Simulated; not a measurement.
# The antisite Be_H (site 2) in BeH2 (Ibam) at charge +1, part 2 of 2

Aim: the structure, spin and electronic states of Be_H (site 2) in BeH2 (Ibam) with charge +1. The model is a cell of 72 host atoms with 1 H taken out and 1 Be put in.

Plane-wave PAW DFT, PBEsol; relaxation and single points of a defect supercell at fixed charge in a uniform background.

So far: The starting structure; Geometry, PBEsol.

## 3. Single point on the relaxed structure

Level of this step: plane-wave PAW DFT, PBEsol; single point of a charged defect supercell on the structure relaxed with PBEsol.

The relaxed structure is kept and the sampling changed to a 2×2×2 shifted mesh. This run also reports how far each state near the gap is spread.

The sampling is now a 2×2×2 shifted mesh.

The input, qp1.point/input.yaml:

```yaml
crystal:
  checkpoint: "../qp1.relax.run"
  host: checkpoint
total_charge: 1
basis:
  ecutwfc: 420
  xc_grid: 2
hamiltonian:
  xc: pbesol
kpoints:
  mp_grid: { grid: [2, 2, 2], shift: [0.5, 0.5, 0.5] }
scf:
  occupations: { method: fermi_dirac, width: 0.01 }
  max_iter: 80
output:
  forces: true
  eigenvalues: true
  charged_corrections:
    epsilon: [3.63, 3.74, 3.59]
    static_epsilon: [4.37, 5.16, 5.26]
    defect_position: [0.53931, 0.46069, 0.280419]
  eigenstates: { localisation: true }
  populations: true
  band_densities: [{ bands: [v1, v1] }, { bands: [c1, c1] }]
  write_density: true
  write_potential: true
  volumetric_format: npy
  elf: true
checkpoint:
  read: "../qp1.relax.run"
  write: "../qp1.point.run"
  compress: false
  write_wavefunctions: false
  write_every: 100000
```

Run with:

```console
$ dft run input.yaml --threads 4 --pin off --max-ram 7536MiB --backend cpu --events-out ev --progress --plain --runs-dir out
```

Numbers of over 12 decimals in the logs are rounded to 6 here.

The log of the run:

```text
[...]
crystal.checkpoint: the structure is that of <dir>, a `relax` run, at its step 11: its result, under pbesol at a charge of 1 e; 72 atoms read, 0 with a starting moment; crystal.structure_sha256 for this input is
[...]
Crystal: 72 atoms, lattice volume = 527.207 Å³
Basis set: ecut = 420 eV, 10305 PW (Γ), exchange–correlation on 160×120×144 points (8 copies of the dense FFT grid, shifted against one another)
Bands: 120, of which v1, the nominal top of the filled ones, is band 48 counted from 1 (47 counted from 0)
Symmetry: 1 space group operations
[...]
k-points: 4 of 8 (time reversal used)
[...]
iter 1 solved again at ethr=3.66e-6 eV; its pass at ethr=3.10e-3 eV (dr2=3.51e-3 eV) is discarded
[...]
SCF iter   5: F=-2997.130858 eV  HF=-2997.130858 eV  |F-HF|=1.16e-8  |Δ(HF+E_count)|=   2.87e-7  Δρ=1.54e-6  dr2=2.15e-8  ethr=1.04e-10  ⟨swp⟩=10.8  Hψ=2419  notcnv=0
SCF 1 converged in 5 iterations: F = -2997.130858 eV  dr2 = 2.15e-8
[...]
SCF converged after 5 iterations
Free energy (F): -2997.130858 eV
[...]
Internal energy: -2997.130858 eV  (E = F + TS)
E sigma→0 (E₀):  -2997.130858 eV
Fermi energy:    1.988129 eV
[...]
--- Forces (eV/Å), atoms counted from 1 ---
  atom   1  Be    -0.00311685     0.00722058     0.01258547
  atom   2  Be    -0.00449313     0.01508768     0.01915528
  [... 11 atoms left out ...]
  atom  14  Be     0.00879582     0.05941431    -0.01970612
  [... 8 atoms left out ...]
  atom  23  Be    -0.01530546    -0.03102276    -0.02059366
  [... 9 atoms left out ...]
  atom  33  H     -0.01053583    -0.05356970     0.02030695
  [... 7 atoms left out ...]
  atom  41  H     -0.00744504     0.00411365     0.00296135
  [... 1 atom left out ...]
  atom  43  H      0.00913056     0.00391033     0.00697030
  [... 11 atoms left out ...]
  atom  55  Be    -0.03889851     0.02514443     0.04286431
  [... 2 atoms left out ...]
  atom  58  H     -0.02607094    -0.01637161     0.01519736
  [... 5 atoms left out ...]
  atom  64  H      0.03344426     0.05945733    -0.02593183
  [... 1 atom left out ...]
  atom  66  H     -0.01797436    -0.02226486     0.02308742
  [... 3 atoms left out ...]
  atom  70  H      0.00265886    -0.01349099     0.00080964
  [... 2 atoms left out ...]
  max |Σ_I F_I| component: 1.53e-5 eV/Å
[...]
F Makov-Payne    = n/a  (the rows are of the electrons' constant alone; dft place-levels tells what screens the charge)
[...]
--- Band table (eV) ---
[...]
[... further k-points left out ...]
--- Löwdin populations: 72 sites ---
  site symbol       q [e]
     0     Be      0.5833
     1     Be      0.5837
  [... 11 atoms left out ...]
    13     Be      0.7823
  [... 8 atoms left out ...]
    22     Be      0.8053
  [... 9 atoms left out ...]
    32      H      1.6048
  [... 7 atoms left out ...]
    40      H      1.5578
  [... 1 atom left out ...]
    42      H      1.5650
  [... 11 atoms left out ...]
    54     Be      0.8325
  [... 2 atoms left out ...]
    57      H      1.6058
  [... 5 atoms left out ...]
    63      H      1.5913
  [... 1 atom left out ...]
    65      H      1.5893
  [... 3 atoms left out ...]
    69      H      1.5861
  [... 2 atoms left out ...]
  spilling = 0.068428 (of n_electrons = 96.000000)
--- Band densities, each state counted as filled ---
  window                                       electrons  max residual (eV)  cut levels
  bands: [v1, v1]                               2.000000             2.0e-9           0
  bands: [c1, c1]                               2.000000             3.0e-4           0
```

Elapsed: 18 s, on 4 threads of Arm Neoverse V1, shared host; peak memory 1.5 GiB; 64 s of CPU time.

Reading the cycles: dr2 is the Hartree energy of the density residual (eV), the measure of convergence; HF is the Harris–Foulkes estimate of the energy, which meets the free energy F at convergence.

Under PBEsol at a 2×2×2 shifted mesh the largest force component on this structure is 0.08 eV/Å.

States next to the filling edge at the first k-point, on the run's own zero (eigenstates.tsv). The participation number counts the atoms that a state is spread over, of 72; bands count from 0.

| spin | band | energy (eV) | occupation | participation | largest share on | share |
| --- | --- | --- | --- | --- | --- | --- |
| both | 42 | -1.393 | 2.00 | 37.8 | H51 | 0.07 |
| both | 43 | -1.318 | 2.00 | 33.4 | H57 | 0.08 |
| both | 44 | -1.221 | 2.00 | 33.2 | H70 | 0.07 |
| both | 45 | -1.155 | 2.00 | 34.5 | H70 | 0.08 |
| both | 46 | -0.950 | 2.00 | 45.1 | H43 | 0.06 |
| both | 47 | 0.251 | 2.00 | 9.6 | Be55 | 0.20 |
| both | 48 | 3.646 | 0.00 | 24.8 | Be55 | 0.13 |
| both | 49 | 4.196 | 0.00 | 25.4 | Be55 | 0.11 |
| both | 50 | 4.473 | 0.00 | 40.9 | Be55 | 0.06 |
| both | 51 | 4.658 | 0.00 | 59.4 | H39 | 0.04 |
| both | 52 | 4.893 | 0.00 | 56.1 | H48 | 0.04 |

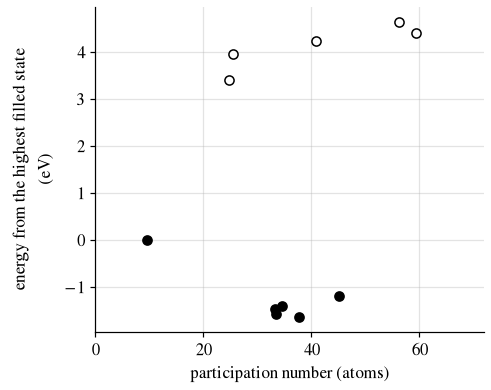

States next to the filling edge at the first k-point: energy against spread. Filled marks are occupied, open marks empty.

Under PBEsol at the first k-point of a 2×2×2 shifted mesh, the highest filled state is spread over 10 of 72 atoms, and the lowest empty one, 3.39 eV above it, is spread over 25 of 72 atoms.

Valence electrons by atom (Löwdin), nearest atoms first, with the excess over far atoms of the same element, which can also hold differences between inequivalent host sites (the log counts sites from 0):

| atom | distance from the centre (Å) | electrons | excess |
| --- | --- | --- | --- |
| Be55 | 1.24 | 0.833 | 0.256 |
| Be14 | 1.32 | 0.782 | 0.206 |
| Be23 | 1.40 | 0.805 | 0.229 |
| H66 | 2.24 | 1.589 | 0.011 |
| H70 | 2.29 | 1.586 | 0.008 |
| H43 | 2.31 | 1.565 | -0.013 |
| H58 | 2.35 | 1.606 | 0.027 |
| H41 | 2.36 | 1.558 | -0.021 |

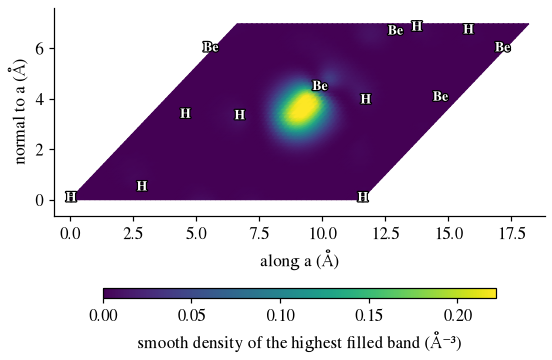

Smooth density of the highest filled band in the ac plane at fractional y = 0.461, through the centre, with atoms of Be and H within 0.45 Å of it.

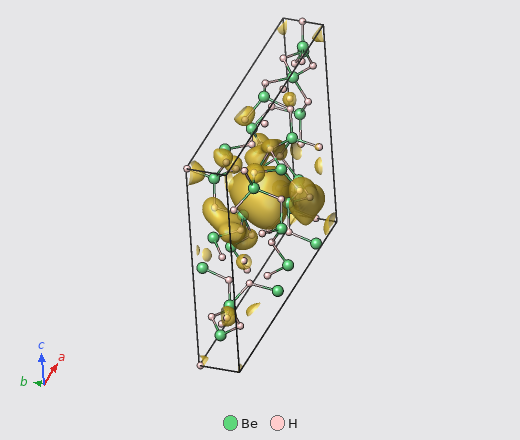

Surface of smooth density of the highest filled band = 0.011 Å⁻³, which holds about 70 % of the integral of its size. Bonds to atoms that aren't drawn are left out.

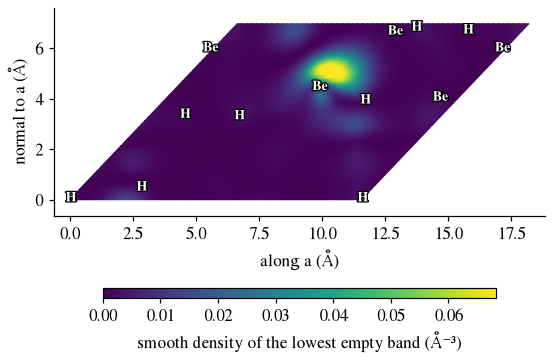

Smooth density of the lowest empty band in the ac plane at fractional y = 0.461, through the centre, with atoms of Be and H within 0.45 Å of it.

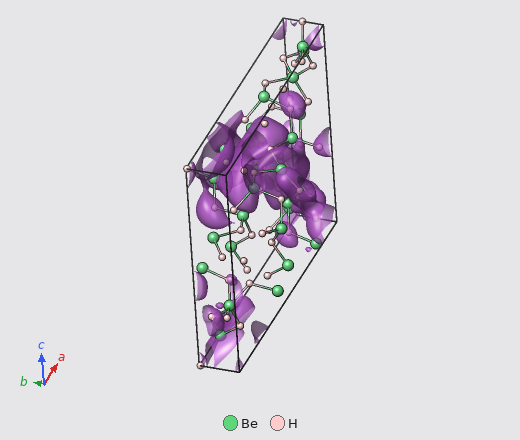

Surface of smooth density of the lowest empty band = 0.0063 Å⁻³, which holds about 70 % of the integral of its size. Bonds to atoms that aren't drawn are left out.

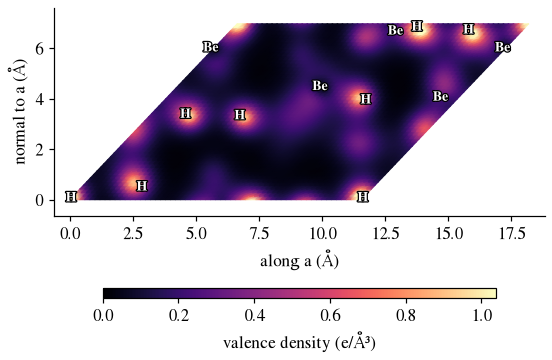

Valence density in the ac plane at fractional y = 0.461, through the centre, with atoms of Be and H within 0.45 Å of it. It is the smooth field of the valence electrons, not physical close to the nuclei.

From the caveats of place-levels on the PBEsol run of this state at a 2×2×2 shifted mesh, each cut to its opening words:

- charge +1: it parts from the run at its places by a charge that spreads by about 2 Å along one vector (1.1 Å or more is wide), by its potential at epsilon [3.63, 3.74, [...]
- charge +1: its alignment with the host at atomic sites is doubtful: the mean over the far sites moves by +0.1782 eV from their farther parts to their nearer, more than [...]
- charge +1: the far atoms show a dipole or second moment of the defect's charge, for which the correction takes or leaves out 0.092 eV: further moments aren't read, and [...]
- charge +1: its displacements don't fall off away from the defect: farther atoms stand 0.042 Å off the host's places

## 4. Summary of results

```yaml
charge: +1
total_moment: none, the run has no spin polarisation
energy_gained_in_the_first_finished_relaxation_of_this_state_as_set_up: 9.33 eV, from the randomly displaced start
largest_displacement_from_the_ideal_sites: 1.24 Å
neighbours_of_be55: H 1.59, H 1.61, H 1.72, H 1.73, Be 2.19, Be 2.23, Be 2.27 Å
move_of_be55_off_its_site: 1.24 Å
highest_filled_state_at_the_first_k_point: spread over 10 of 72 atoms
lowest_empty_state_at_the_first_k_point: 3.39 eV above it, spread over 25 of 72 atoms
```

What this shows: At charge +1 the cell relaxes by 9.33 eV from its start (a figure that depends in part on that start) in its first finished relaxation; after the last one (PBEsol) atoms stand up to 1.24 Å from the ideal sites; at the first k-point the highest filled state is spread over 10 of 72 atoms and the lowest empty one lies 3.39 eV above it. place-levels (PBEsol) holds charge +1 at 0 μB, and puts (+2/+1) at 0.34 eV and (+1/0) at 3.64 eV above the valence top, with a gap of 4.83 eV. The energy fell by 9.330 eV from the randomly displaced start; against the sites as typed, Be55 ends farthest off, by 1.24 Å, once the mean shift is taken out. Be55 ends 1.24 Å from where it was put, so the defect's name tells the start alone. Against a neutral run at the same places, place-levels reads the difference in charge as wide (2.03 Å where it is widest against the cell, wide from 1.13 Å); the carrier so read can be that of either run. Limits: the images are only 8.0 Å apart; PBEsol makes the gap too small and tends to spread out bound carriers.

[Logs are printed without paths, hosts, clocks, repeated set-up lines and the standing remarks that a program may print on its own settings, such as how far it seeks lower states.]

[Hosts, paths, dates, database ids (printed as entryN), source tags and the programs' standing remarks are cut or masked in the printed files.]

[A defect's name tells the site on which it was built; relaxed atoms can leave that site.]

[For some hosts the program warned that the k-mesh of the response run may be too coarse for force constants and the static dielectric constant; such warnings are not shown here.]
